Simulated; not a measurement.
**Moving the knobs of a GW run on GaP (P6_3mc)**

Aim: change settings of a G0W0 run on GaP (P6_3mc) and see what moves.

Calculated with an electronic-structure code; G0W0 on r2SCAN, plane waves, PAW; PAW set soft_1.

## 1. Set-up

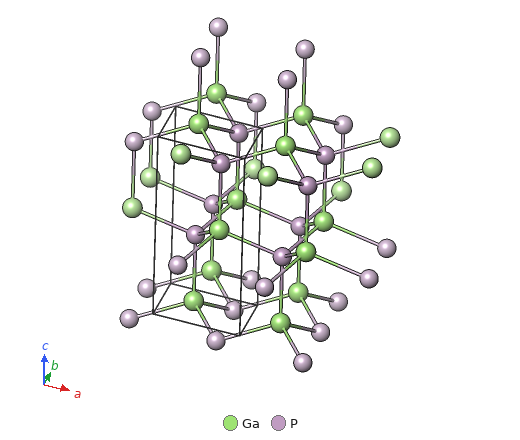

Start, viewed slightly off an axis; gallium green, phosphorus pink. 2×2×1 cells are drawn. Some periodic images of atoms are drawn too.

The cell and positions are those that the Materials Project relaxed with its own functionals (PBE, PBE+U or r2SCAN), kept fixed. This is not the form that GaP usually takes at ambient conditions.

## 2. The base run: 6×6×4 mesh, 85 empty bands, screening to 60 eV, PAW set soft_1 files

G0W0 replaces the xc potential by the self-energy, built once from these orbitals. Only a window of levels is corrected, while the sums run over the empty bands that the input names. This step takes PAW set soft_1 files.

input.yaml reads:

```yaml
crystal:
  lattice:
    - [3.8417188846, 0.0, 0.0]
    - [-1.9208594423, 3.3270261483, 0.0]
    - [0.0, 0.0, 6.33293273]
  atoms:
    - { symbol: Ga, position: [0.66666667, 0.33333333, 0.50005449] }
    - { symbol: Ga, position: [0.33333333, 0.66666667, 5.449e-05] }
    - { symbol: P, position: [0.66666667, 0.33333333, 0.87394551] }
    - { symbol: P, position: [0.33333333, 0.66666667, 0.37394551] }
kpoints:
  mp_grid: { grid: [6, 6, 4] }
hamiltonian:
  xc: r2scan
  pseudopotentials: { kind: paw, paw: { folder: soft_1 } }
scf:
  occupations: { method: fixed }
gw:
  n_empty_bands: 85
  ecut_chi: 60
  qp_bands: [v2, c2]
  qp_kpoints: band_edges
  screening: { model: contour_deformation }
```

Run with:

```bash
> dft run input.yaml --threads 3 --pin off --max-ram 92160MiB --backend cuda --events-out ev --progress --plain --runs-dir out --devices 1 --max-vram 13GiB
```

Numbers of over 12 decimals in the logs are rounded to 6 here.

The program printed:

```text
GPUs: using 1 of 1 available (devices: 1).
Engine: dft, x86_64-unknown-linux-gnu
Pseudopotentials: kind: paw
Pseudopotential: Ga, paw, valence charge 13, recommended cutoff 500 eV (meta_gga), soft_1/Ga.paw
Pseudopotential: P, paw, valence charge 5, recommended cutoff 500 eV (meta_gga), soft_1/P.paw
Functional definition: r2SCAN
  parameter k0 = 0.174
  parameter k1 = 0.065
  parameter a1 = 4.9479
  exchange = r2scan_x(k0 = k0, k1 = k1, a1 = a1)
  correlation = r2scan_c
device memory: the entry about to start is reckoned to put 1.2 GiB on a device that reports 47.8 GiB free (of which the cap on the GPU budget leaves the run 13.0 GiB)
GPU FFT provider: cuFFT
GPU libraries: cuBLAS 13.8.2, cuFFT 12.4.0, cuSOLVER 12.3.4
Crystal: 4 atoms, lattice volume = 80.944 Å³
Basis set: ecut = 500 eV, 2033 PW (Γ), exchange–correlation on 120×120×192 points (64 copies of the dense FFT grid, shifted against one another)
Bands: 22, of which v1, the nominal top of the filled ones, is band 18 counted from 1 (17 counted from 0)
Symmetry: 12 space group operations
Space group: P63mc (ITA 186), of the structure as read, at distance tolerance 4.3e-5 Å
k-points: 21 of 144 (time reversal used)
Non-local potential: Ga, projectors of the file, l = 0: 2, l = 1: 2, l = 2: 3, l = 3: 1
Non-local potential: P, projectors of the file, l = 0: 2, l = 1: 2, l = 2: 1
PAW form: soft (Blöchl's): semilocal exchange-correlation on the pseudo side does not see the compensation charge
PAW frozen core: Ga, regenerated for the run's functional (the file was generated under x = pbe(κ = 0.804, μ = 0.219515), c = pbe(β = 0.066725))
PAW frozen core: P, regenerated for the run's functional (the file was generated under x = pbe(κ = 0.804, μ = 0.219515), c = pbe(β = 0.066725))
PAW one-centre angular grid: Ga, 590 points (default); XC on 160 Gauss nodes
PAW one-centre angular grid: P, 302 points (default); XC on 160 Gauss nodes
Initial density: superposition of atomic densities (chi_scale 0.1, normalization cell, long waves kept (reshape's long-wave potential 0.00 eV rms))
Initial wavefunctions: pseudopotential atomic-orbital guess
GPU buffer pool allocated for 43200 grid points (all kernels)
GPU transforms: local potential and band sums: pruned to the plane-wave sphere, on 30×30×48
Functional: x = r2scan, c = r2scan; τ floored in thin density (d = 2e-4 eV/Å³)
SCF iter   1: F=—  HF=-9100.929202 eV  |F-HF|=—  |Δ(HF+E_count)|=         —  Δρ=5.03e-2  dr2=1.36e0  dr2_τ=3.46e-2  ethr=3.10e-3  ⟨swp⟩=5.0  Hψ=1962  notcnv=0  defer=40
preconditioner: auto → Resta (q_TF=auto, 2.384 Å⁻¹)  ε∞=3.9  [insulator: Δε(μ)=1.815 eV  Ē_g=14.567 eV  n_scr=22 (ndim 8)  ℏωp=24.8 eV  f_vac=0.000  ε∞_Penn≈3.9]
[...]
E_paw        = -5146.444078  (= ΣΔE_a)
  E_vpaw       = -861.715377  (= ΣTr[D̂ρ^β])
  E_aug_tail   = 0.000064  (compensation charges beyond the density's cutoff)
  E_vtau       = 11.773863  (kinetic-family band-sum trace: ∫τ·v_τ [+ j·A + Jᵃ·Aᵃ] dr)
  E_ewald      = -2622.936358
  E_core_change = -1.487815  (= ΣΔE_core)
  E_smearing   = -0.000000  (= −TS)
  E_closure    = 0.000000  (closes the sum)
  Σ components = -9100.929644   (vs F -9100.929644, Δ=0.00e0)
--- Band table (eV; the first three rows and the last of 21) ---
  k-point 0: bands = [... 14 lower, 5.6913, 6.8031, 6.9940, 6.9940, 8.7318, 9.3735, 10.9137, 10.9137]
  k-point 1: bands = [... 14 lower, 5.8454, 5.8454, 6.7527, 6.7527, 8.9390, 10.1699, 11.1353, 11.1353]
  k-point 2: bands = [... 14 lower, 6.2581, 6.2581, 6.2581, 6.2581, 9.5300, 9.5300, 11.7165, 11.7165]
  k-point 20: bands = [... 14 lower, 2.8846, 2.8846, 5.1629, 5.1629, 9.8113, 9.8113, 12.1229, 12.1229]
--- G₀W₀: contour deformation, 6 samples at zero and on the imaginary axis and 1 off it, 144 q-points, 85 empty bands' worth ---
  eigenvalues of the whole cell's RPA ε∞ on this k-mesh (on a slab, of 1 + 4πα/V) = 8.7087, 9.3731, 9.3731; static W/v taken at q = 0 is 0.108812
  bands read: the sum over 103 bands ends inside a degenerate multiplet in 8 slots, whose members it reads at an even weight; the widest, k=2: bands 101 to 104 (counted from 1) at 3/4 each
  gw.qp_kpoints: band_edges: 14 of 21 stored k-points solved, in 1 pass; an edge of the gap read off the rows below is read off those points alone
    valence top: of the k-points left out ik 4 came nearest to being solved in a further pass, in band 18 (counted from 1, as in the quasiparticle table): it holds the edge there only if its correction is more favourable than any solved in that band by at least 0.651 eV; those differ by 0.149 eV
    conduction bottom: of the k-points left out ik 4 came nearest to being solved in a further pass, in band 19 (counted from 1, as in the quasiparticle table): it holds the edge there only if its correction is more favourable than any solved in that band by at least 0.649 eV; those differ by 0.363 eV
    ik  band        ε_KS         Σx   Σc(E_QP)       V_xc       Z   E_QP_lin       E_QP  E_QP is
     0    17      6.9940   -17.2038     1.5322   -15.6137  0.7814     6.9360     6.9361  root
     0    18      6.9940   -17.2038     1.5322   -15.6137  0.7814     6.9360     6.9361  root
     0    19      8.7318    -9.2411    -3.5198   -13.2498  0.7966     9.2228     9.2207  root
     0    20      9.3735   -10.5660    -3.6871   -14.8290  0.7919     9.9526     9.9493  root
     1    17      6.7527   -17.0569     1.5985   -15.3903  0.7804     6.6845     6.6846  root
     1    18      6.7527   -17.0569     1.5985   -15.3903  0.7804     6.6845     6.6846  root
     1    19      8.9390    -9.1465    -3.5696   -13.2139  0.7959     9.4391     9.4368  root
     1    20     10.1699    -9.8389    -3.8518   -14.2887  0.7870    10.7719    10.7678  root
[...]
20    17      5.1629   -16.3959     2.0332   -14.2551  0.7698     5.0553     5.0554  root
    20    18      5.1629   -16.3959     2.0332   -14.2551  0.7698     5.0553     5.0554  root
    20    19      9.8113    -8.3315    -3.7419   -12.5204  0.7937    10.2604    10.2583  root
    20    20      9.8113    -8.3315    -3.7419   -12.5204  0.7937    10.2604    10.2583  root
[key lines of the parts left out:]
SCF converged after 8 iterations
Free energy (F): -9100.929644 eV
Fermi energy:    6.993960 eV
```

Elapsed: 17 s, on 1 × NVIDIA H100 80GB HBM3 (shared by 6 runs) with 3 threads of AMD EPYC 7R13 (Zen 3), shared host; peak memory 1.3 GiB; 19 s of CPU time.

Numbers from this step:

- bands summed: 103
- RPA ε∞ on this mesh (eigenvalues): 8.709, 9.373, 9.373
- plane waves in the screening matrix: 97
- q-points in the mesh: 144
- G0W0 gap on the mesh: 2.153 eV
- k of the valence top: 0, 0, 0
- k of the conduction bottom: 0, -0.5, 0
- starting gap on the mesh: 1.738 eV
- Z at the valence top: 0.7814
- Z at the conduction bottom: 0.8004
- least direct G0W0 gap on the computed points: 2.285 eV

The gap on the mesh goes from 1.74 eV to 2.15 eV, a correction of +0.42 eV, though a band edge has moved to another state.

## 3. Variant: fewer bands

input.yaml, as its differences from that of step 2:

```diff
@@ -11,3 +11,3 @@
 kpoints:
-  mp_grid: { grid: [6, 6, 4] }
+  mp_grid: { grid: [6, 6, 2] }
 hamiltonian:
@@ -18,3 +18,3 @@
 gw:
-  n_empty_bands: 85
+  n_empty_bands: 36
   ecut_chi: 60
```

The program printed:

```text
GPUs: using 1 of 1 available (devices: 1).
[...]
GPU FFT provider: cuFFT
GPU libraries: cuBLAS 13.8.2, cuFFT 12.4.0, cuSOLVER 12.3.4
Crystal: 4 atoms, lattice volume = 80.944 Å³
Basis set: ecut = 500 eV, 2033 PW (Γ), exchange–correlation on 120×120×192 points (64 copies of the dense FFT grid, shifted against one another)
Bands: 22, of which v1, the nominal top of the filled ones, is band 18 counted from 1 (17 counted from 0)
[... 1 set-up line as in the run before ...]
[...]
k-points: 14 of 72
[...]
GPU buffer pool allocated for 43200 grid points (all kernels)
[...]
SCF iter   1: F=—  HF=-9100.940831 eV  |F-HF|=—  |Δ(HF+E_count)|=         —  Δρ=5.02e-2  dr2=1.36e0  dr2_τ=3.44e-2  ethr=3.10e-3  ⟨swp⟩=5.0  Hψ=1307  notcnv=0  defer=27
[...]
SCF iter   8: F=-9100.942772 eV  HF=-9100.942772 eV  |F-HF|=3.25e-9  |Δ(HF+E_count)|=   4.69e-7  Δρ=6.18e-6  dr2=2.00e-8  dr2_τ=2.22e-10  ethr=2.78e-10  ⟨swp⟩=6.2  Hψ=1311  notcnv=0
SCF 1 converged in 8 iterations: F = -9100.942772 eV  dr2 = 2.00e-8
[...]
NSCF: frozen V_eff on 14 k-points, pencils in batches of 32, up to order 88
[...]
NSCF: frozen V_eff on 14 k-points
G₀W₀ screening: q 1/14
[... further progress lines ...]
SCF converged after 8 iterations
Free energy (F): -9100.942772 eV
[...]
Internal energy: -9100.942772 eV  (E = F + TS)
E sigma→0 (E₀):  -9100.942772 eV
Fermi energy:    6.991628 eV
[...]
--- Band table (eV; the first three rows and the last of 14) ---
  k-point 0: bands = [... 14 lower, 5.6893, 6.8009, 6.9916, 6.9916, 8.7306, 9.3717, 10.9131, 10.9131]
  k-point 1: bands = [... 14 lower, 6.2559, 6.2559, 6.2559, 6.2559, 9.5288, 9.5288, 11.7157, 11.7157]
  k-point 2: bands = [... 14 lower, 5.0939, 5.1643, 6.4073, 6.6224, 9.5398, 10.2596, 11.3243, 11.5397]
  k-point 13: bands = [... 14 lower, 2.8833, 2.8833, 5.1611, 5.1611, 9.8101, 9.8101, 12.1223, 12.1223]
[...]
0    17      6.9916   -17.1976     1.7986   -15.6140  0.7828     7.2063     7.2067  root
     0    18      6.9916   -17.1976     1.7986   -15.6140  0.7828     7.2063     7.2067  root
     0    19      8.7306    -9.2720    -3.1609   -13.2490  0.7989     9.5533     9.5467  root
     0    20      9.3717   -10.4887    -3.4287   -14.8295  0.7925    10.2931    10.2838  root
     1    17      6.2559   -16.8131     1.9890   -15.0055  0.7798     6.4371     6.4374  root
     1    18      6.2559   -16.8131     1.9890   -15.0055  0.7798     6.4371     6.4374  root
     1    19      9.5288    -9.0180    -3.3420   -13.2286  0.7956    10.4058    10.3974  root
     1    20      9.5288    -9.0180    -3.3420   -13.2286  0.7956    10.4058    10.3974  root
[...]
13    17      5.1611   -16.4667     2.3596   -14.2547  0.7692     5.3085     5.3087  root
    13    18      5.1611   -16.4667     2.3596   -14.2547  0.7692     5.3085     5.3087  root
    13    19      9.8101    -8.2624    -3.4762   -12.5218  0.7939    10.6006    10.5932  root
    13    20      9.8101    -8.2624    -3.4762   -12.5218  0.7939    10.6006    10.5932  root
```

The job ended after 11 s (1 × NVIDIA H100 80GB HBM3 (shared by 6 runs) with 3 threads; peak memory 1.1 GiB).

Against the base:

| setting | base | variant |
| --- | --- | --- |
| mesh | 6×6×4 | 6×6×2 |
| empty bands | 85 | 36 |

| quantity | variant | base |
| --- | --- | --- |
| starting gap on the mesh | 1.739 | 1.738 |
| G0W0 gap on the mesh | 2.184 | 2.153 |
| least direct G0W0 gap on the computed points | 2.340 | 2.285 |
| Z at the valence top | 0.783 | 0.781 |
| Z at the conduction bottom | 0.802 | 0.800 |

## 4. Summary of results

```
base        : 2.15 eV, 17 s
fewer bands : 2.18 eV, 11 s
```

In words: Fewer bands: the gap moves by +0.03 eV; such settings are too crude to quote. The variant differs from the base in mesh and empty bands together, so the change can't be laid to one of them. All runs here use a coarse mesh and modest cutoffs; they test settings and are not final values. The many-body steps are scalar-relativistic: spin-orbit coupling is not in them.

[Paths, hosts, dates, memory and timing lines, banners, echoed tables and standing remarks are left out of the program output.]

[Logs are printed without paths, hosts, clocks, repeated set-up lines and the standing remarks that a program may print on its own settings, such as how far it seeks lower states.]

[Runs of the session that timed out or met a known fault of the program may be left out.]

[Cells called generated may have been cut or substituted from an entry of the Crystallography Open Database or the Materials Project.]

[Hosts, paths, dates, database ids (printed as entryN), source tags and the programs' standing remarks are cut or masked in the printed files.]
